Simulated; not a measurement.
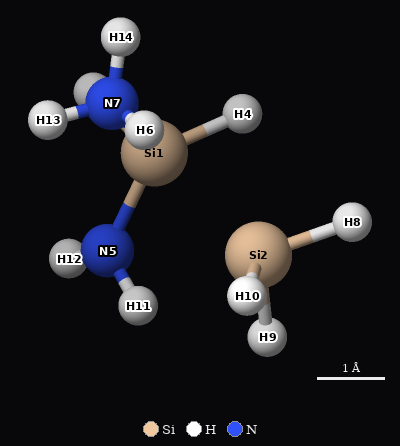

**Figure 1.** The starting structure (ball-and-stick view, seen at a tilt; atoms are numbered from 1 in the order of the input). Bond lengths as drawn: H–N 0.85 to 1.02 Å, H–Si 1.48 to 1.54 Å and N–Si 1.68 to 1.95 Å.

## Run report: Si₂N₂H₁₀, geometry relaxation (part 1 of 2)

Si₂N₂H₁₀, computed with RKS PBE0-D4/def2-TZVP.

The geometry is a transition state displaced along its imaginary mode. The reaction was set up to form Si1–N7 and Si2–H6 and to break Si1–Si2 and H6–N7 (atoms counted from 1 in the order of the input); sticks are drawn by distance alone. Figures and captions count atoms from 1; the log counts them from 0 in places.

## Input
```yaml
crystal:
  periodic: [false, false, false]
  atoms:
    - {symbol: Si, position_ang: [-0.122356, -1.061189, -0.338868]}
    - {symbol: Si, position_ang: [0.216702, 1.127383, 1.557026]}
    - {symbol: H, position_ang: [-0.157186, -2.105734, -1.470487]}
    - {symbol: H, position_ang: [0.632594, -1.785451, 0.713568]}
    - {symbol: N, position_ang: [-1.706571, -0.507562, -0.454124]}
    - {symbol: H, position_ang: [1.294272, 0.670170, -0.745591]}
    - {symbol: N, position_ang: [1.147335, 0.050967, -1.311167]}
    - {symbol: H, position_ang: [1.121535, 0.745753, 2.695800]}
    - {symbol: H, position_ang: [-1.158763, 1.036595, 2.173863]}
    - {symbol: H, position_ang: [0.428053, 2.652597, 1.520946]}
    - {symbol: H, position_ang: [-2.022469, 0.142221, 0.252848]}
    - {symbol: H, position_ang: [-2.428212, -1.046980, -0.904697]}
    - {symbol: H, position_ang: [0.720736, 0.465199, -2.138008]}
    - {symbol: H, position_ang: [2.034231, -0.383869, -1.551208]}
basis:
  gaussian: {orbitals: def2-TZVP}
hamiltonian: {xc: pbe0, dispersion: d4}
relax: {f_tol: 0.005, max_steps: 200}
```

Machine: 8 threads of Arm Neoverse V1, 23 GiB of memory available, shared host.

Command:
```bash
dft run in.yaml --threads 8 --pin off --events-out ev --progress --plain --max-ram 19148MiB
```

## The program's output
```
Functional definition: PBE0
  name "PBE0"
  cite "Adamo & Barone, J. Chem. Phys. 110, 6158 (1999) doi:10.1063/1.478522"
  cite "Perdew, Burke & Ernzerhof, Phys. Rev. Lett. 77, 3865 (1996) doi:10.1103/PhysRevLett.77.3865"
  parent pbe
  parameter a = 0.25
  parameter kappa = 0.804
  parameter beta = 0.06672455060314922
  exchange = (1 - a)*pbe_x(kappa = kappa, mu = beta*pi^2/3) + a*exact_x
  correlation = pbe_c(beta = beta)
1286 factors; their error is unknown
mean field evaluation 1: about -18877.7911 eV, gradient 7.5e1 eV
mean field evaluation 2: about -18868.1768 eV, gradient 9.6e1 eV
mean field evaluation 4: about -18887.8980 eV, gradient 5.5e0 eV
mean field evaluation 8: about -18887.9536 eV, gradient 4.4e-2 eV
mean field evaluation 16: about -18888.0166 eV, gradient 8.4e-5 eV
mean field -18888.01655565 eV, -694.1218056628 hartree, gradient 1.7e-5 eV, S^2 0.000000; 0 other end points of the search recorded, 0 dependent functions left out
the calculation of the forces begins
reference -18888.01659231 eV, -694.1218070101 hartree; 26, 26 occupied and 170, 170 virtual orbitals, 1286 factors
relax step   1: F+E_penalty+E_count = -18888.28587070 eV  Δ(F+E_penalty+E_count) = +0.000e0 eV  max|allowed force component| = 9.233e0 eV/Å  Δτ_max = 0.0000 Å  (28 SCF iters, accepted)
these checks for a lower state are left out or cut short: starts, cluster_reference, orbital_swaps, neighbouring_geometries, increment
1286 factors; their error is unknown
mean field -18889.10998186 eV, -694.1619883347 hartree, gradient 1.3e-5 eV, S^2 0.000000; 0 other end points of the search recorded, 0 dependent functions left out
[... from here on the field's lines of each further geometry are left out, up to the last ...]
relax step   2: F+E_penalty+E_count = -18889.37024652 eV  Δ(F+E_penalty+E_count) = -1.084e0 eV  max|allowed force component| = 1.023e0 eV/Å  Δτ_max = 0.1908 Å  (29 SCF iters, accepted)
relax step   3: F+E_penalty+E_count = -18889.49199627 eV  Δ(F+E_penalty+E_count) = -1.217e-1 eV  max|allowed force component| = 3.539e-1 eV/Å  Δτ_max = 0.2000 Å  (35 SCF iters, accepted)
relax step   4: F+E_penalty+E_count = -18889.57597636 eV  Δ(F+E_penalty+E_count) = -8.398e-2 eV  max|allowed force component| = 4.906e-1 eV/Å  Δτ_max = 0.1932 Å  (30 SCF iters, accepted)
relax step   5: F+E_penalty+E_count = -18889.61323258 eV  Δ(F+E_penalty+E_count) = -3.726e-2 eV  max|allowed force component| = 4.154e-1 eV/Å  Δτ_max = 0.1031 Å  (30 SCF iters, accepted)
relax step   6: F+E_penalty+E_count = -18889.65716423 eV  Δ(F+E_penalty+E_count) = -4.393e-2 eV  max|allowed force component| = 4.127e-1 eV/Å  Δτ_max = 0.1499 Å  (29 SCF iters, accepted)
relax step   7: F+E_penalty+E_count = -18889.70570374 eV  Δ(F+E_penalty+E_count) = -4.854e-2 eV  max|allowed force component| = 5.257e-1 eV/Å  Δτ_max = 0.1965 Å  (29 SCF iters, accepted)
relax step   8: F+E_penalty+E_count = -18889.78955470 eV  Δ(F+E_penalty+E_count) = -8.385e-2 eV  max|allowed force component| = 8.021e-1 eV/Å  Δτ_max = 0.1933 Å  (29 SCF iters, accepted)
relax step   9: F+E_penalty+E_count = -18889.93846283 eV  Δ(F+E_penalty+E_count) = -1.489e-1 eV  max|allowed force component| = 7.482e-1 eV/Å  Δτ_max = 0.1945 Å  (30 SCF iters, accepted)
relax step  10: F+E_penalty+E_count = -18890.09056002 eV  Δ(F+E_penalty+E_count) = -1.521e-1 eV  max|allowed force component| = 7.213e-1 eV/Å  Δτ_max = 0.1928 Å  (30 SCF iters, accepted)
relax step  11: F+E_penalty+E_count = -18890.25776877 eV  Δ(F+E_penalty+E_count) = -1.672e-1 eV  max|allowed force component| = 4.023e-1 eV/Å  Δτ_max = 0.1947 Å  (29 SCF iters, accepted)
relax step  12: F+E_penalty+E_count = -18890.40859037 eV  Δ(F+E_penalty+E_count) = -1.508e-1 eV  max|allowed force component| = 3.349e-1 eV/Å  Δτ_max = 0.1948 Å  (29 SCF iters, accepted)
relax step  13: F+E_penalty+E_count = -18890.49854071 eV  Δ(F+E_penalty+E_count) = -8.995e-2 eV  max|allowed force component| = 4.416e-1 eV/Å  Δτ_max = 0.2000 Å  (29 SCF iters, accepted)
relax step  14: F+E_penalty+E_count = -18890.49755843 eV  Δ(F+E_penalty+E_count) = +9.823e-4 eV  max|allowed force component| = 8.558e-1 eV/Å  Δτ_max = 0.1880 Å  (29 SCF iters, rejected (line search))
relax step  15: F+E_penalty+E_count = -18890.52036364 eV  Δ(F+E_penalty+E_count) = -2.182e-2 eV  max|allowed force component| = 3.367e-1 eV/Å  Δτ_max = 0.0937 Å  (30 SCF iters, accepted)
relax step  16: F+E_penalty+E_count = -18890.52758167 eV  Δ(F+E_penalty+E_count) = -7.218e-3 eV  max|allowed force component| = 2.089e-1 eV/Å  Δτ_max = 0.1000 Å  (30 SCF iters, accepted)
relax step  17: F+E_penalty+E_count = -18890.52877497 eV  Δ(F+E_penalty+E_count) = -1.193e-3 eV  max|allowed force component| = 2.977e-1 eV/Å  Δτ_max = 0.1499 Å  (28 SCF iters, accepted)
relax step  18: F+E_penalty+E_count = -18890.53332699 eV  Δ(F+E_penalty+E_count) = -4.552e-3 eV  max|allowed force component| = 1.146e-1 eV/Å  Δτ_max = 0.0472 Å  (30 SCF iters, accepted)
relax step  19: F+E_penalty+E_count = -18890.53442312 eV  Δ(F+E_penalty+E_count) = -1.096e-3 eV  max|allowed force component| = 1.146e-1 eV/Å  Δτ_max = 0.0599 Å  (30 SCF iters, accepted)
relax step  20: F+E_penalty+E_count = -18890.53562443 eV  Δ(F+E_penalty+E_count) = -1.201e-3 eV  max|allowed force component| = 2.203e-2 eV/Å  Δτ_max = 0.0373 Å  (30 SCF iters, accepted)
relax step  21: F+E_penalty+E_count = -18890.53567327 eV  Δ(F+E_penalty+E_count) = -4.884e-5 eV  max|allowed force component| = 2.098e-2 eV/Å  Δτ_max = 0.0304 Å  (30 SCF iters, accepted)
relax step  22: F+E_penalty+E_count = -18890.53577196 eV  Δ(F+E_penalty+E_count) = -9.869e-5 eV  max|allowed force component| = 1.346e-2 eV/Å  Δτ_max = 0.0194 Å  (30 SCF iters, accepted)
relax step  23: F+E_penalty+E_count = -18890.53581137 eV  Δ(F+E_penalty+E_count) = -3.941e-5 eV  max|allowed force component| = 6.171e-3 eV/Å  Δτ_max = 0.0086 Å  (31 SCF iters, accepted)
relax step  24: F+E_penalty+E_count = -18890.53585436 eV  Δ(F+E_penalty+E_count) = -4.299e-5 eV  max|allowed force component| = 6.589e-3 eV/Å  Δτ_max = 0.0171 Å  (30 SCF iters, accepted)
relax step  25: F+E_penalty+E_count = -18890.53589018 eV  Δ(F+E_penalty+E_count) = -3.582e-5 eV  max|allowed force component| = 2.098e-2 eV/Å  Δτ_max = 0.0277 Å  (30 SCF iters, accepted)
relax step  26: F+E_penalty+E_count = -18890.53592820 eV  Δ(F+E_penalty+E_count) = -3.802e-5 eV  max|allowed force component| = 1.649e-2 eV/Å  Δτ_max = 0.0077 Å  (31 SCF iters, accepted)
relax step  27: F+E_penalty+E_count = -18890.53599848 eV  Δ(F+E_penalty+E_count) = -7.027e-5 eV  max|allowed force component| = 1.528e-2 eV/Å  Δτ_max = 0.0256 Å  (30 SCF iters, accepted)
relax step  28: F+E_penalty+E_count = -18890.53602488 eV  Δ(F+E_penalty+E_count) = -2.640e-5 eV  max|allowed force component| = 2.720e-2 eV/Å  Δτ_max = 0.0250 Å  (30 SCF iters, accepted)
relax step  29: F+E_penalty+E_count = -18890.53605048 eV  Δ(F+E_penalty+E_count) = -2.561e-5 eV  max|allowed force component| = 2.418e-2 eV/Å  Δτ_max = 0.0095 Å  (31 SCF iters, accepted)
relax step  30: F+E_penalty+E_count = -18890.53608488 eV  Δ(F+E_penalty+E_count) = -3.439e-5 eV  max|allowed force component| = 1.357e-2 eV/Å  Δτ_max = 0.0099 Å  (31 SCF iters, accepted)
relax step  31: F+E_penalty+E_count = -18890.53611797 eV  Δ(F+E_penalty+E_count) = -3.309e-5 eV  max|allowed force component| = 1.092e-2 eV/Å  Δτ_max = 0.0145 Å  (30 SCF iters, accepted)
relax step  32: F+E_penalty+E_count = -18890.53611514 eV  Δ(F+E_penalty+E_count) = +2.830e-6 eV  max|allowed force component| = 3.669e-2 eV/Å  Δτ_max = 0.0407 Å  (30 SCF iters, rejected (line search))
relax step  33: F+E_penalty+E_count = -18890.53615919 eV  Δ(F+E_penalty+E_count) = -4.122e-5 eV  max|allowed force component| = 3.002e-3 eV/Å  Δτ_max = 0.0202 Å  (30 SCF iters, accepted)
relax step  34: F+E_penalty+E_count = -18890.53579491 eV  Δ(F+E_penalty+E_count) = +3.643e-4 eV  max|allowed force component| = 1.039e-1 eV/Å  Δτ_max = 0.0675 Å  (29 SCF iters, rejected (line search))
relax step  35: F+E_penalty+E_count = -18890.53615963 eV  Δ(F+E_penalty+E_count) = -4.412e-7 eV  max|allowed force component| = 1.223e-2 eV/Å  Δτ_max = 0.0098 Å  (31 SCF iters, accepted)
relax step  36: F+E_penalty+E_count = -18890.53618348 eV  Δ(F+E_penalty+E_count) = -2.385e-5 eV  max|allowed force component| = 1.234e-2 eV/Å  Δτ_max = 0.0199 Å  (30 SCF iters, accepted)
relax step  37: F+E_penalty+E_count = -18890.53600468 eV  Δ(F+E_penalty+E_count) = +1.788e-4 eV  max|allowed force component| = 6.489e-2 eV/Å  Δτ_max = 0.0428 Å  (30 SCF iters, rejected (line search))
relax step  38: F+E_penalty+E_count = -18890.53620121 eV  Δ(F+E_penalty+E_count) = -1.773e-5 eV  max|allowed force component| = 9.550e-3 eV/Å  Δτ_max = 0.0035 Å  (24 SCF iters, accepted)
relax step  39: F+E_penalty+E_count = -18890.53621627 eV  Δ(F+E_penalty+E_count) = -1.505e-5 eV  max|allowed force component| = 4.677e-4 eV/Å  Δτ_max = 0.0047 Å  (21 SCF iters, accepted)
relax step  40: F+E_penalty+E_count = -18890.53623311 eV  Δ(F+E_penalty+E_count) = -1.684e-5 eV  max|allowed force component| = 1.048e-2 eV/Å  Δτ_max = 0.0176 Å  (31 SCF iters, accepted)
relax step  41: F+E_penalty+E_count = -18890.53624028 eV  Δ(F+E_penalty+E_count) = -7.166e-6 eV  max|allowed force component| = 1.359e-2 eV/Å  Δτ_max = 0.0086 Å  (31 SCF iters, accepted)
relax step  42: F+E_penalty+E_count = -18890.53625135 eV  Δ(F+E_penalty+E_count) = -1.108e-5 eV  max|allowed force component| = 1.577e-2 eV/Å  Δτ_max = 0.0120 Å  (31 SCF iters, accepted)
relax step  43: F+E_penalty+E_count = -18890.53626309 eV  Δ(F+E_penalty+E_count) = -1.173e-5 eV  max|allowed force component| = 1.671e-2 eV/Å  Δτ_max = 0.0130 Å  (31 SCF iters, accepted)
relax step  44: F+E_penalty+E_count = -18890.53626479 eV  Δ(F+E_penalty+E_count) = -1.700e-6 eV  max|allowed force component| = 2.283e-2 eV/Å  Δτ_max = 0.0189 Å  (31 SCF iters, accepted)
relax step  45: F+E_penalty+E_count = -18890.53625687 eV  Δ(F+E_penalty+E_count) = +7.918e-6 eV  max|allowed force component| = 2.924e-2 eV/Å  Δτ_max = 0.0144 Å  (31 SCF iters, rejected (line search))
relax step  46: F+E_penalty+E_count = -18890.53627521 eV  Δ(F+E_penalty+E_count) = -1.042e-5 eV  max|allowed force component| = 1.743e-2 eV/Å  Δτ_max = 0.0070 Å  (31 SCF iters, accepted)
relax step  47: F+E_penalty+E_count = -18890.53629446 eV  Δ(F+E_penalty+E_count) = -1.926e-5 eV  max|allowed force component| = 1.294e-2 eV/Å  Δτ_max = 0.0035 Å  (22 SCF iters, accepted)
relax step  48: F+E_penalty+E_count = -18890.53630199 eV  Δ(F+E_penalty+E_count) = -7.522e-6 eV  max|allowed force component| = 1.059e-2 eV/Å  Δτ_max = 0.0043 Å  (23 SCF iters, accepted)
relax step  49: F+E_penalty+E_count = -18890.53631817 eV  Δ(F+E_penalty+E_count) = -1.619e-5 eV  max|allowed force component| = 7.748e-3 eV/Å  Δτ_max = 0.0192 Å  (30 SCF iters, accepted)
relax step  50: F+E_penalty+E_count = -18890.53632853 eV  Δ(F+E_penalty+E_count) = -1.036e-5 eV  max|allowed force component| = 9.436e-3 eV/Å  Δτ_max = 0.0171 Å  (31 SCF iters, accepted)
relax step  51: F+E_penalty+E_count = -18890.53634189 eV  Δ(F+E_penalty+E_count) = -1.337e-5 eV  max|allowed force component| = 4.024e-3 eV/Å  Δτ_max = 0.0172 Å  (31 SCF iters, accepted)
relax step  52: F+E_penalty+E_count = -18890.53629892 eV  Δ(F+E_penalty+E_count) = +4.297e-5 eV  max|allowed force component| = 3.994e-2 eV/Å  Δτ_max = 0.0365 Å  (30 SCF iters, rejected (line search))
relax step  53: F+E_penalty+E_count = -18890.53633081 eV  Δ(F+E_penalty+E_count) = +1.109e-5 eV  max|allowed force component| = 1.039e-2 eV/Å  Δτ_max = 0.0080 Å  (31 SCF iters, rejected (line search))
the calculation of the forces begins
reference -18890.29709946 eV, -694.2056141020 hartree; 26, 26 occupied and 170, 170 virtual orbitals, 1286 factors
relax step  54: F+E_penalty+E_count = -18890.53634449 eV  Δ(F+E_penalty+E_count) = -2.592e-6 eV  max|allowed force component| = 1.602e-3 eV/Å  Δτ_max = 0.0039 Å  (23 SCF iters, accepted)
```

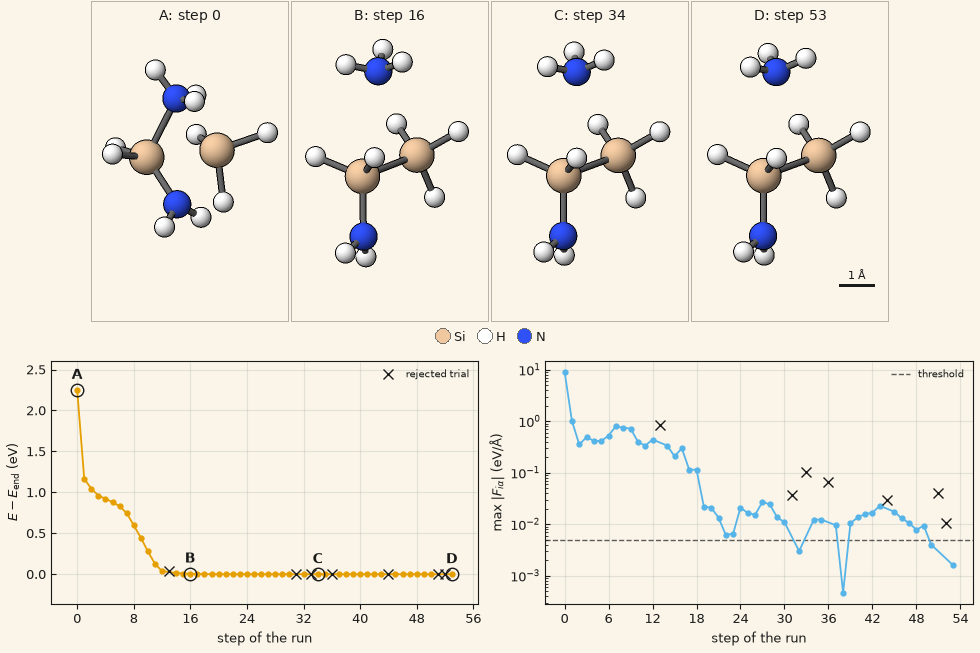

**Figure 2.** Frames of the relaxation (ball-and-stick view, seen at a tilt) above the curves, on which the letters mark them (the first geometry is step 0 here and step 1 in the log).

The PBE0-D4/def2-TZVP run behind this (14 atoms in its input) took 1.7 min on 8 threads of Arm Neoverse V1. The machine was shared, and the program was a development build.
